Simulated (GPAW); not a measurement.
ScHO2 (R-3m), O K edge of atom 2, with 1 H at 1.22 Å and 3 Sc at 2.14 Å (distorted tetrahedral, site symmetry 3m). Method: GPAW, LDA, full core hole (charged cell), 28-atom cell with 6.7 Å between holes, 3×3×3 k points, dipole transitions, Gaussian full width 0.9 eV up to 4 eV, rising linearly to 3.5 eV at 25 eV.

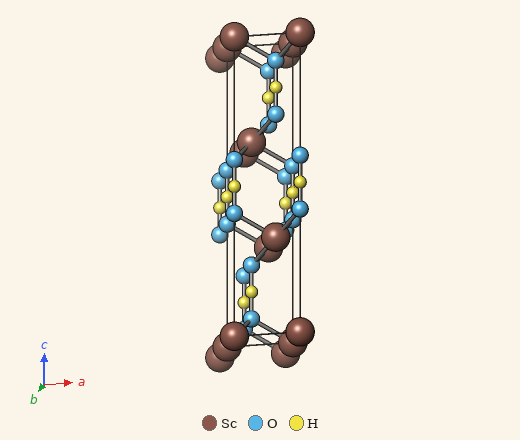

The structure (scandium brown, oxygen blue, hydrogen yellow). Bonds to atoms that aren't drawn are left out. 1×2×1 conventional cells are drawn. Some periodic images of atoms are drawn too.

```xyz
4
Lattice="1.6166 0.9333 4.5309 -1.6166 0.9333 4.5309 0.0000 -1.8667 4.5309" Properties=species:S:1:pos:R:3 pbc="T T T"
Sc    0.0000    0.0000    0.0000
O     0.0000    0.0000    5.5771
O     0.0000    0.0000    8.0157
H     0.0000    0.0000    6.7964
```

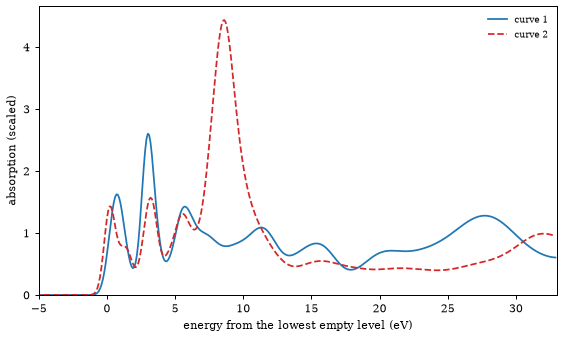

Energy from the lowest empty level; a common scale on which the isotropic spectrum has a mean of 1 over the first 20 eV.

The curves are for the electric vector along different Cartesian axes of the cell as given, averaged over the symmetry-equivalent atoms. Which is which?

Curve 1: along x (⊥ c) (the other in-plane axis gives the same curve within 3 %), main maxima 0.7 eV (1.62), 3.0 eV (2.60) and 5.7 eV (1.43). Curve 2: along z (c), main maxima 0.2 eV (1.43), 3.2 eV (1.57) and 8.6 eV (4.44). A K edge sees empty p states; the first features are O p mixed into the empty d states of the Sc neighbours, and the broad ones above probably into the cations' higher empty bands. Each direction probes the empty orbitals that point along it. The mesh is coarse (0.32 Å⁻¹ between points), so small maxima may be mesh ripples. The structure is a computed Materials Project entry and may be a hypothetical form.

Wall times of the underlying runs (GPAW, LDA, ScHO2, cutoff 500 eV), all on 4 MPI ranks of Intel Xeon Platinum 8259CL at 2.50GHz (Skylake/Cascade Lake), shared host:

| run | atoms | k-mesh | spectrum's k-mesh | empty bands | core hole | wall time |
| --- | --- | --- | --- | --- | --- | --- |
| SCF | 4 | 9×9×9 | – | – | – | 2.1 min |
| core-level spectrum | 28 | 3×3×3 | 3×3×3 | 208 | FCH | 17 min |

[Banner, clock and machine lines of the logs are left out without a mark of their own.]

[Logs are printed without paths, hosts, clocks, repeated set-up lines and the standing remarks that a program may print on its own settings, such as how far it seeks lower states.]

[Hosts, paths, dates, database ids (printed as entryN), source tags and the programs' standing remarks are cut or masked in the printed files.]

[Lists of maxima count a maximum above −3 eV only where it reaches 4 % of the highest in the window and stands out from its surroundings by 2 % of it (1.5 % where it reaches 55 %); shoulders and weaker maxima are passed over, and of the rest the first, up to two pre-edge ones and the few strongest are named.]
